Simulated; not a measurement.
## EuCo2P2: parallel and opposed starts

Aim: find out whether EuCo2P2 carries moments, and which collinear order costs least.

Program: an electronic-structure code. Level of theory: PBE with U = 6 eV on Eu f; plane-wave spin-polarised DFT, collinear, PAW, self-consistent single point; PAW set soft_1. Results are calculated unless marked as measured.

**Measured values to reproduce.**

“NMR studies of the incommensurate helical antiferromagnet EuCo2P2 : determination of the antiferromagnetic propagation vector” (2017, arxiv:1706.06886) quotes from earlier work for EuCo2P2, ThCr2Si2-type body-centred tetragonal (earlier neutron study, 15 K): moment (ordered Eu moment) 6.9 μB [Literature neutron value at 15 K, not the zero-temperature limit].

In doubt: warnings of the run leave room for a lower electronic state (step 4), so energies may not be the lowest and differences between runs may mislead.

## 1. The structure

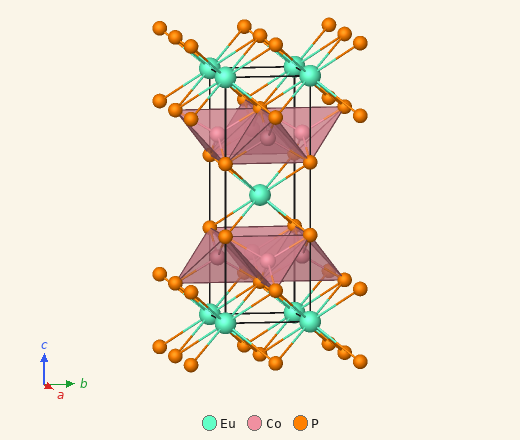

Start, viewed slightly off an axis; europium green, cobalt pink, phosphorus orange. This picture shows the conventional cell, with its axes. Some periodic images of atoms are drawn too.

As a file:

```cif
data_structure
_symmetry_space_group_name_H-M 'I4/mmm'
_symmetry_Int_Tables_number 139
_cell_length_a 3.7815
_cell_length_b 3.7815
_cell_length_c 10.8699
_cell_angle_alpha 90.000
_cell_angle_beta 90.000
_cell_angle_gamma 90.000
_cell_volume 155.44
loop_
_atom_site_label
_atom_site_type_symbol
_atom_site_symmetry_multiplicity
_atom_site_Wyckoff_symbol
_atom_site_fract_x
_atom_site_fract_y
_atom_site_fract_z
_atom_site_occupancy
Eu1 Eu 2 a 0.00000 0.00000 0.00000 1
Co1 Co 4 d 0.00000 0.50000 0.25000 1
P1 P 4 e 0.50000 0.50000 0.14790 1
```

## 2. Start 1: ferro +++

The density is converged from the given moments; the state reached depends on that start.

All moments start parallel, the simplest order.

input.yaml

```yaml
crystal:
  lattice:
    - [-1.8907567861, 1.8907567861, 5.4349555715]
    - [1.8907567861, -1.8907567861, 5.4349555715]
    - [1.8907567861, 1.8907567861, -5.4349555715]
  atoms:
    - { symbol: Eu, position: [0.0, 0.0, 0.0], spin: 7.0 }
    - { symbol: Co, position: [0.75, 0.25, 0.5], spin: 2.0 }
    - { symbol: Co, position: [0.25, 0.75, 0.5], spin: 2.0 }
    - { symbol: P, position: [0.64789882, 0.64789882, 0.0] }
    - { symbol: P, position: [0.35210118, 0.35210118, 0.0] }
magnetization:
  spin_polarized: true
kpoints:
  mp_grid: { grid: [12, 12, 12] }
hamiltonian:
  xc: pbe
  hubbard:
    sites: [{ species: Eu, l: f, u_eff: 6.0 }]
    projectors: ortho-atomic
  pseudopotentials: { kind: paw, paw: { folder: soft_1 } }
scf:
  occupations: { method: fermi_dirac, width: 0.05 }
  lower_state_search: "off"
checkpoint:
  write: ground.run
  compress: false
  write_wavefunctions: false
  write_every: 100000
```

Command:

```bash
dft run input.yaml --threads 4 --pin off --max-ram 8192MiB --backend cpu --events-out ev --progress --plain --runs-dir out
```

Numbers of over 12 decimals in the logs are rounded to 6 here.

The program printed:

```text
basis.fft_grid_basis auto: the FFT boxes are laid along the combinations [[1, 0, 1], [0, 1, 1], [0, 0, 1]] of the cell's own vectors, 3.782, 3.782 and 6.057 Å long. The dense box has 27×27×45 points. Along the cell's own vectors, as sized, it would have 45×45×45, 2.78 times as many. Of the 16 symmetry operations that the crystal satisfies within crystal.symmetry.tolerance (time reversal apart; of a slab, those that k [...]
Engine: dft, x86_64-unknown-linux-gnu
Pseudopotentials: kind: paw
Pseudopotential: Eu, paw, valence charge 17, recommended cutoff 420 eV (normal), soft_1/Eu.paw
Pseudopotential: Co, paw, valence charge 17, recommended cutoff 420 eV (normal), soft_1/Co.paw
Pseudopotential: P, paw, valence charge 5, recommended cutoff 420 eV (normal), soft_1/P.paw
Functional definition: PBE
  parameter kappa = 0.804
  parameter beta = 0.066725
  exchange = pbe_x(kappa = kappa, mu = beta*pi^2/3)
  correlation = pbe_c(beta = beta)
Crystal: 5 atoms, lattice volume = 77.719 Å³
Basis set: ecut = 420 eV, 1503 PW (Γ), FFT grids on a1+a3, a2+a3, a3
Bands: 44, of which v1, the nominal top of the filled ones, is band 31 counted from 1 (30 counted from 0)
Symmetry: 16 space group operations
Space group: I4/mmm (ITA 139), of the structure as read, at distance tolerance 4.3e-5 Å
Magnetic group: BNS 139.531 (UNI 1191), of the structure as read, at distance tolerance 4.3e-5 Å
k-points: 163 of 1728
Non-local potential: Eu, projectors of the file, l = 0: 3, l = 1: 2, l = 2: 2, l = 3: 3
Non-local potential: Co, projectors of the file, l = 0: 3, l = 1: 2, l = 2: 3, l = 3: 1
Non-local potential: P, projectors of the file, l = 0: 2, l = 1: 2, l = 2: 1
PAW form: soft (Blöchl's): semilocal exchange-correlation on the pseudo side does not see the compensation charge
PAW one-centre angular grid: Eu, 590 points (default); XC on 64 Gauss nodes
PAW one-centre angular grid: Co, 590 points (default); XC on 64 Gauss nodes
PAW one-centre angular grid: P, 110 points (default); XC on 64 Gauss nodes
Initial density: superposition of atomic densities (chi_scale 0.1, normalization cell)
Starting moments: Σ|m| = 11 μB on 3 of 5 sites
Initial wavefunctions: pseudopotential atomic-orbital guess
Functional: x = pbe(κ = 0.804, μ = 0.219515), c = pbe(β = 0.066725)
SCF iter   1: F=—  HF=-20532.616282 eV  |F-HF|=—  |Δ(HF+E_count)|=         —  Δρ=2.05e-1 (↑2.05e-1 ↓1.91e-1)  dr2=9.17e0  dr2_m=2.61e1  M=9.003 μB ∫|m|=9.166 μB  β_m=0.30  ethr=3.10e-3  ⟨swp⟩=7.1  Hψ=61749  notcnv=0  defer=22
preconditioner: auto → Kerker (q_TF=auto, 2.620 Å⁻¹)  [metal: Δε(μ)=0.001 eV  Ē_g=10.628 eV  σ=0.050 eV  W_gap=0.00  n_scr=32 (ndim 8)  ℏωp=27.6 eV  f_vac=0.000  D(μ)=2.09/eV (n_scr^D=10)]
spin=Collinear: Kerker preconditioning applied to the charge; magnetization (m = ρ↑ − ρ↓) channel mixes plain (no charge-response kernel on spin).
SCF iter   2: F=—  HF=-20533.556940 eV  |F-HF|=—  |Δ(HF+E_count)|=   9.41e-1  Δρ=1.48e-1 (↑1.48e-1 ↓1.19e-1)  dr2=1.64e0  dr2_m=1.26e1  M=8.896 μB ∫|m|=9.133 μB  β_m=0.30  ethr=3.10e-3  ⟨swp⟩=3.2  Hψ=28391  notcnv=0  defer=1426
SCF iter   3: F=—  HF=-20534.117030 eV  |F-HF|=—  |Δ(HF+E_count)|=   5.60e-1  Δρ=9.56e-2 (↑9.50e-2 ↓9.56e-2)  dr2=1.92e0  dr2_m=6.23e0  M=8.681 μB ∫|m|=8.894 μB  β_m=0.30  ethr=2.69e-3  ⟨swp⟩=3.2  Hψ=23615  notcnv=0  defer=1533
SCF iter   4: F=—  HF=-20534.226989 eV  |F-HF|=—  |Δ(HF+E_count)|=   1.10e-1  Δρ=6.66e-2 (↑6.25e-2 ↓6.66e-2)  dr2=2.76e-1  dr2_m=2.95e0  M=8.573 μB ∫|m|=8.806 μB  β_m=0.30  ethr=2.69e-3  ⟨swp⟩=2.6  Hψ=19756  notcnv=0  defer=1477
SCF iter   5: F=—  HF=-20534.434890 eV  |F-HF|=—  |Δ(HF+E_count)|=   2.08e-1  Δρ=5.84e-2 (↑5.84e-2 ↓4.64e-2)  dr2=1.27e-1  dr2_m=1.94e0  M=8.538 μB ∫|m|=8.782 μB  β_m=0.30  ethr=4.53e-4  ⟨swp⟩=3.6  Hψ=25459  notcnv=0  defer=1492
SCF iter   6: F=—  HF=-20534.508324 eV  |F-HF|=—  |Δ(HF+E_count)|=   7.34e-2  Δρ=3.80e-2 (↑3.80e-2 ↓3.47e-2)  dr2=5.60e-2  dr2_m=9.26e-1  M=8.423 μB ∫|m|=8.661 μB  β_m=0.30  ethr=2.08e-4  ⟨swp⟩=3.5  Hψ=26421  notcnv=0  defer=1488
SCF iter   7: F=—  HF=-20534.569923 eV  |F-HF|=—  |Δ(HF+E_count)|=   6.16e-2  Δρ=2.82e-2 (↑2.55e-2 ↓2.82e-2)  dr2=1.10e-2  dr2_m=5.13e-1  M=8.345 μB ∫|m|=8.570 μB  β_m=0.30  ethr=9.18e-5  ⟨swp⟩=2.9  Hψ=24872  notcnv=0  defer=1480
SCF iter   8: F=—  HF=-20534.603571 eV  |F-HF|=—  |Δ(HF+E_count)|=   3.36e-2  Δρ=2.12e-2 (↑2.10e-2 ↓2.12e-2)  dr2=1.34e-3  dr2_m=3.16e-1  M=8.300 μB ∫|m|=8.517 μB  β_m=0.30  ethr=1.80e-5  ⟨swp⟩=2.1  Hψ=20767  notcnv=0  defer=1472
SCF iter   9: F=—  HF=-20534.626740 eV  |F-HF|=—  |Δ(HF+E_count)|=   2.32e-2  Δρ=1.68e-2 (↑1.47e-2 ↓1.68e-2)  dr2=4.24e-3  dr2_m=1.76e-1  M=8.254 μB ∫|m|=8.460 μB  β_m=0.30  ethr=2.19e-6  ⟨swp⟩=2.9  Hψ=29962  notcnv=0  defer=1469
Mixer restart at iter 9: flushing history
spin-set hold released at iteration 9 (site moments contracting): the magnetisation degrees of freedom join the quasi-Newton model from the next iteration; the mixer history was flushed
SCF iter  10: F=—  HF=-20534.637282 eV  |F-HF|=—  |Δ(HF+E_count)|=   1.05e-2  Δρ=1.32e-2 (↑1.32e-2 ↓1.24e-2)  dr2=4.53e-4  dr2_m=1.16e-1  M=8.225 μB ∫|m|=8.424 μB  β_m=0.58  ethr=2.19e-6  ⟨swp⟩=2.3  Hψ=22628  notcnv=0  defer=1468
SCF iter  11: F=—  HF=-20534.685134 eV  |F-HF|=—  |Δ(HF+E_count)|=   4.79e-2  Δρ=1.07e-2 (↑9.16e-3 ↓1.07e-2)  dr2=2.10e-1  dr2_m=1.42e-2  M=8.085 μB ∫|m|=8.241 μB  β_m=0.46  ethr=7.43e-7  ⟨swp⟩=3.9  Hψ=38633  notcnv=0  defer=1468
SCF iter  12: F=—  HF=-20534.657783 eV  |F-HF|=—  |Δ(HF+E_count)|=   2.74e-2  Δρ=4.21e-3 (↑4.21e-3 ↓1.59e-3)  dr2=6.74e-3  dr2_m=5.25e-3  M=8.081 μB ∫|m|=8.239 μB  β_m=0.65  ethr=7.43e-7  ⟨swp⟩=3.6  Hψ=38097  notcnv=0  defer=1436
SCF iter  13: F=—  HF=-20534.657939 eV  |F-HF|=—  |Δ(HF+E_count)|=   1.56e-4  Δρ=2.50e-3 (↑5.69e-4 ↓2.50e-3)  dr2=2.22e-3  dr2_m=1.63e-3  M=8.077 μB ∫|m|=8.227 μB  β_m=0.78  ethr=7.43e-7  ⟨swp⟩=2.4  Hψ=27801  notcnv=0  defer=1432
SCF iter  14: F=—  HF=-20534.658033 eV  |F-HF|=—  |Δ(HF+E_count)|=   9.36e-5  Δρ=1.18e-3 (↑3.14e-4 ↓1.18e-3)  dr2=6.15e-4  dr2_m=3.50e-4  M=8.060 μB ∫|m|=8.203 μB  β_m=0.89  ethr=7.43e-7  ⟨swp⟩=2.2  Hψ=21355  notcnv=0  defer=1432
SCF iter  15: F=—  HF=-20534.658065 eV  |F-HF|=—  |Δ(HF+E_count)|=   3.24e-5  Δρ=3.53e-4 (↑1.52e-4 ↓3.53e-4)  dr2=1.17e-4  dr2_m=1.85e-5  M=8.051 μB ∫|m|=8.189 μB  β_m=0.74  ethr=7.43e-7  ⟨swp⟩=1.5  Hψ=15855  notcnv=0  defer=1432
SCF iter  16: F=—  HF=-20534.658053 eV  |F-HF|=—  |Δ(HF+E_count)|=   1.24e-5  Δρ=3.54e-5 (↑3.54e-5 ↓3.24e-5)  dr2=7.46e-7  dr2_m=6.64e-7  M=8.048 μB ∫|m|=8.185 μB  β_m=0.85  ethr=1.91e-7  ⟨swp⟩=1.5  Hψ=15623  notcnv=0  defer=1432
SCF iter  17: F=—  HF=-20534.658056 eV  |F-HF|=—  |Δ(HF+E_count)|=   2.71e-6  Δρ=3.31e-5 (↑3.31e-5 ↓2.71e-5)  dr2=2.36e-6  dr2_m=1.10e-8  M=8.048 μB ∫|m|=8.185 μB  β_m=0.90  ethr=1.22e-9  ⟨swp⟩=2.2  Hψ=23339  notcnv=0  defer=1432
SCF iter  18: F=-20534.658055 eV  HF=-20534.658055 eV  |F-HF|=1.14e-8  |Δ(HF+E_count)|=   2.04e-7  Δρ=2.22e-6 (↑2.22e-6 ↓1.72e-6)  dr2=2.01e-8  dr2_m=4.91e-10  M=8.048 μB ∫|m|=8.185 μB  ethr=1.64e-10  ⟨swp⟩=11.9  Hψ=69160  notcnv=0
SCF 1 converged in 18 iterations: F = -20534.658055 eV  dr2 = 2.01e-8
  greatest PAW one-centre occupation: 1.001 electrons in one spin orbital (limit 2), on the Co atom at site 2 (counted from 0), in its partial waves of l = 1
SCF converged after 18 iterations
Magnetization: 8.0477 μB (34.5238 up, 26.4762 down)
Absolute magnetization: 8.1854 μB (∫|ρ↑−ρ↓|, with the PAW one-centre terms)
Spin contamination: 0.0417 ħ² per cell (⟨S²⟩ above its minimum at these occupations)
Per-site moments (μB) at R_I (Å): [(6.894301, 1.287003), (0.467608, 0.904371), (0.467608, 0.904371), (-0.013278, 0.904371), (-0.013278, 0.904371)]
Free energy (F): -20534.658055 eV
Harris-Foulkes:  -20534.658055 eV  (|F-HF|=1.14e-8)
Internal energy: -20534.633222 eV  (E = F + TS)
E sigma→0 (E₀):  -20534.645638 eV
Entropy (-TS):   -0.024834 eV (-4.967 meV/atom)
Fermi energy:    14.274405 eV
--- Per-component energies (eV) ---
  E_band       = -529.650212
  E_kinetic    = 1030.501077
  E_local      = -9638.882395  (includes V_loc(G=0)·N_el)
  E_nonlocal   = 1617.114094
  E_hartree    = 4254.699933
  E_xc         = -482.476476
  E_vxc        = -538.257743  (∫ρ·V_xc dr)
  E_hubbard    = 0.301134  (on-site DFT+U / exact-exchange correction)
  E_vhub       = -20.187002  (the Hubbard potential's part of the band-sum identity)
  E_paw        = -10734.661481  (= ΣΔE_a)
  E_vpaw       = -1489.345750  (= ΣTr[D̂ρ^β])
  E_aug_tail   = -0.000013  (compensation charges beyond the density's cutoff)
  E_ewald      = -6581.229095
  E_smearing   = -0.024834  (= −TS)
  E_closure    = -0.000000  (closes the sum)
  Σ components = -20534.658055   (vs F -20534.658055, Δ=0.00e0)
Occupation matrices written to <dir>
```

The job ended after 25 s (4 threads of Intel Xeon Platinum 8488C (Sapphire Rapids), shared host; peak memory 1.2 GiB).

Site moment by atom:

| atom | site moment (μB) |
| --- | --- |
| Eu1 | 6.89 |
| Co2 | 0.47 |
| Co3 | 0.47 |
| P4 | -0.01 |
| P5 | -0.01 |

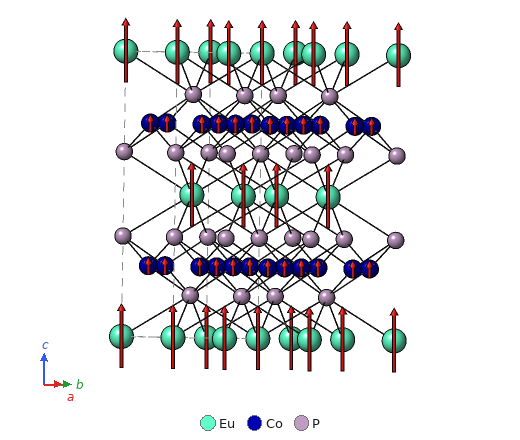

Site moment as arrows, the longest 6.89 μB. Up and down stand for the sign. Arrows give size and sign along the axis of quantisation, drawn up and down the page. Each arrow also spans its atom, so small moments look longer than they are. 2×2×1 conventional cells are drawn. Some periodic images of atoms are drawn too.

The run ends ferromagnetic, with moments up to 6.89 μB.

## 3. Start 2: antiferro q=(0,1/2,0) +−+−+−

Wavevectors q are in fractions of the reciprocal vectors of the first cell as typed.

Opposed moments come next; the k mesh has the same density, so that energies compare.

The cell is doubled to 10 atoms to hold this order.

input.yaml, the sections that differ from step 2:

```yaml
crystal:
  lattice:
    - [-1.8907567861, 1.8907567861, 5.4349555715]
    - [3.7815135722, -3.7815135722, 10.869911143]
    - [1.8907567861, 1.8907567861, -5.4349555715]
  atoms:
    - { symbol: Eu, position: [0.0, 0.0, 0.0], spin: 7.0 }
    - { symbol: Eu, position: [0.0, 0.5, 0.0], spin: -7.0 }
    - { symbol: Co, position: [0.75, 0.125, 0.5], spin: 2.0 }
    - { symbol: Co, position: [0.75, 0.625, 0.5], spin: -2.0 }
    - { symbol: Co, position: [0.25, 0.375, 0.5], spin: 2.0 }
    - { symbol: Co, position: [0.25, 0.875, 0.5], spin: -2.0 }
    - { symbol: P, position: [0.64789882, 0.32394941, 0.0] }
    - { symbol: P, position: [0.64789882, 0.82394941, 0.0] }
    - { symbol: P, position: [0.35210118, 0.17605059, 0.0] }
    - { symbol: P, position: [0.35210118, 0.67605059, 0.0] }
kpoints:
  mp_grid: { grid: [12, 6, 12] }
# magnetization, hamiltonian, scf, checkpoint: as in step 2
```

The program printed:

```text
[...]
Crystal: 10 atoms, lattice volume = 155.438 Å³
Basis set: ecut = 420 eV, 3023 PW (Γ), FFT grids on a1+a3, a2+2a3, a3
Bands: 87, of which v1, the nominal top of the filled ones, is band 61 counted from 1 (60 counted from 0)
Symmetry: 2 space group operations
[...]
k-points: 242 of 864 (time reversal used)
[...]
Starting moments: Σ|m| = 22 μB on 6 of 10 sites
Starting magnetic order: antiferromagnet; a translation exchanges its spin sublattices: spin-degenerate at every k-point
[...]
SCF iter   1: F=—  HF=-41065.218266 eV  |F-HF|=—  |Δ(HF+E_count)|=         —  Δρ=1.99e-1 (↑1.99e-1 ↓1.99e-1)  dr2=1.98e1  dr2_m=5.22e1  M=0.000 μB ∫|m|=18.137 μB  β_m=0.30  ethr=3.10e-3  ⟨swp⟩=6.0  Hψ=88120  notcnv=0  defer=278
[...]
SCF iter  29: F=-41069.197555 eV  HF=-41069.197555 eV  |F-HF|=5.15e-8  |Δ(HF+E_count)|=   7.10e-9  Δρ=3.22e-6 (↑3.22e-6 ↓3.22e-6)  dr2=5.79e-8  dr2_m=7.33e-10  M=0.000 μB ∫|m|=14.267 μB  ethr=8.20e-11  ⟨swp⟩=1.9  Hψ=47159  notcnv=0
SCF 1 converged in 29 iterations: F = -41069.197555 eV  dr2 = 5.79e-8
[...]
SCF converged after 29 iterations
Magnetization: 0.0000 μB (61.0000 up, 61.0000 down)
Absolute magnetization: 14.2960 μB (∫|ρ↑−ρ↓|, with the PAW one-centre terms)
[...]
Per-site moments (μB) at R_I (Å): [(6.871835, 1.287003), (-6.871835, 1.287003), (-0.00938748, 0.904371), (0.00938748, 0.904371), (0.00934137, 0.904371), (-0.00934137, 0.904371), (0.00196953, 0.904371), (-0.00196953, 0.904371), (-0.00196917, 0.904371), (0.00196917, 0.904371)]
Free energy (F): -41069.197555 eV
[...]
Internal energy: -41069.098447 eV  (E = F + TS)
E sigma→0 (E₀):  -41069.148001 eV
Entropy (-TS):   -0.099108 eV (-9.911 meV/atom)
Fermi energy:    14.316933 eV
[...]
Occupation matrices written to <dir>
```

The job ended after 2.3 min (4 threads; peak memory 4.4 GiB; 9.2 min of CPU time).

Site moment by atom:

| atom | site moment (μB) |
| --- | --- |
| Eu1 | 6.87 |
| Eu2 | -6.87 |
| Co3 | -0.01 |
| Co4 | 0.01 |
| Co5 | 0.01 |
| Co6 | -0.01 |
| P7 | 0.00 |
| P8 | 0.00 |
| P9 | 0.00 |
| P10 | 0.00 |

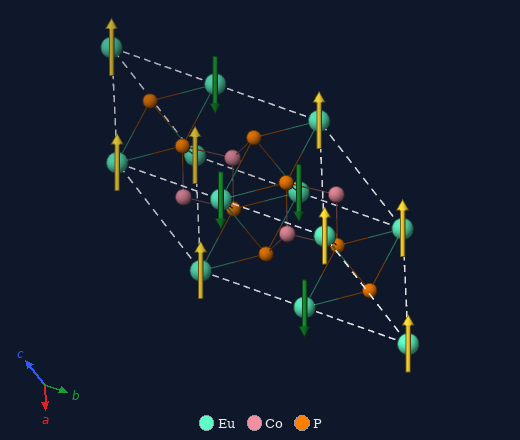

Site moment as arrows, the longest 6.87 μB. Up and down stand for the sign. Arrows give size and sign along the axis of quantisation, drawn up and down the page. The two directions have two colours. Bonds to atoms that aren't drawn are left out. Some periodic images of atoms are drawn too.

The run ends antiferromagnetic, with moments up to 6.87 μB; some typed moments fell under 0.15 μB, 11.9 meV an atom above the first run in free energy.

## 4. Start 3: antiferro q=(1/2,1/2,1/2) +−+−−+

The density is converged from the given moments; the state reached depends on that start.

The cell is doubled to 10 atoms to hold this order.

This run holds the same structure in another cell (a 6.057 → 12.114 Å, b 12.114 → 10.870 Å, c 6.057 → 3.782 Å, α 143.6 → 90.0°, β 143.6 → 71.8°, γ 52.4 → 26.2°).

input.yaml, the sections that differ from step 3:

```yaml
crystal:
  lattice:
    - [-3.7815135722, 3.7815135722, 10.869911143]
    - [0.0, 0.0, 10.869911143]
    - [0.0, 3.7815135722, 0.0]
  atoms:
    - { symbol: Eu, position: [0.0, 0.0, 0.0], spin: 7.0 }
    - { symbol: Eu, position: [0.5, 0.0, 0.0], spin: -7.0 }
    - { symbol: Co, position: [0.0, 0.25, 0.5], spin: 2.0 }
    - { symbol: Co, position: [0.5, 0.25, 0.5], spin: -2.0 }
    - { symbol: Co, position: [0.5, 0.75, 0.5], spin: -2.0 }
    - { symbol: Co, position: [0.0, 0.75, 0.5], spin: 2.0 }
    - { symbol: P, position: [0.0, 0.64789882, 0.0] }
    - { symbol: P, position: [0.5, 0.64789882, 0.0] }
    - { symbol: P, position: [0.0, 0.35210118, 0.0] }
    - { symbol: P, position: [0.5, 0.35210118, 0.0] }
kpoints:
  mp_grid: { grid: [6, 12, 12] }
# magnetization, hamiltonian, scf, checkpoint: as in step 3
```

The program printed:

```text
[...]
Crystal: 10 atoms, lattice volume = 155.438 Å³
Basis set: ecut = 420 eV, 2981 PW (Γ), FFT grids on a1−a2−a3, a2, a3
Bands: 87, of which v1, the nominal top of the filled ones, is band 61 counted from 1 (60 counted from 0)
Symmetry: 8 space group operations
[...]
k-points: 172 of 864
[...]
Starting moments: Σ|m| = 22 μB on 6 of 10 sites
[...]
Free energy (F): -41069.218184 eV
[...]
Internal energy: -41069.119699 eV  (E = F + TS)
E sigma→0 (E₀):  -41069.168942 eV
Entropy (-TS):   -0.098485 eV (-9.848 meV/atom)
Fermi energy:    14.311149 eV
[...]
Occupation matrices written to <dir>
[key lines of the parts left out:]
SCF converged after 28 iterations
Magnetization: 0.0002 μB (61.0001 up, 60.9999 down)
```

Wall time 2.1 min (4 threads); peak memory 3.7 GiB; 8 min of CPU time.

Site moment by atom:

| atom | site moment (μB) |
| --- | --- |
| Eu1 | 6.88 |
| Eu2 | -6.88 |
| Co3 | 0.00 |
| Co4 | 0.00 |
| Co5 | 0.00 |
| Co6 | 0.00 |
| P7 | 0.02 |
| P8 | -0.02 |
| P9 | 0.02 |
| P10 | -0.02 |

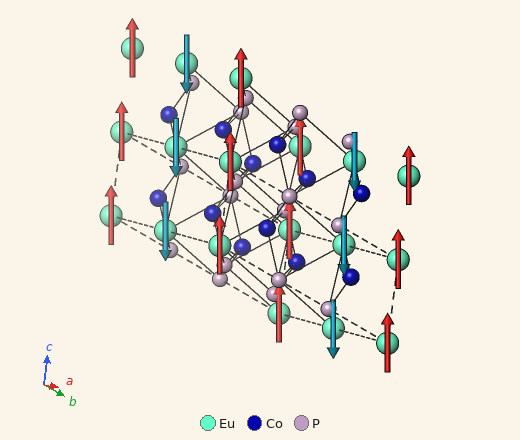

Site moment as arrows, the longest 6.88 μB. Up and down stand for the sign. Arrows give size and sign along the axis of quantisation, drawn up and down the page. The two directions have two colours. Bonds to atoms that aren't drawn are left out. 1×1×2 cells are drawn. Some periodic images of atoms are drawn too.

The run ends antiferromagnetic, with moments up to 6.88 μB; some typed moments fell under 0.15 μB, 9.79 meV an atom above the first run in free energy.

(Part 1 of 2 ends here.)

[Logs and program files are shortened in this print: banners, set-up blocks, solver, clock and traceback lines can be left out without a mark of their own.]

[Logs are printed without paths, hosts, clocks, repeated set-up lines and the standing remarks that a program may print on its own settings, such as how far it seeks lower states.]

[Hosts, paths, dates, database ids (printed as entryN), source tags and the programs' standing remarks are cut or masked in the printed files.]

[Where a cell is said to come from a database of computed structures, the database is the Materials Project.]
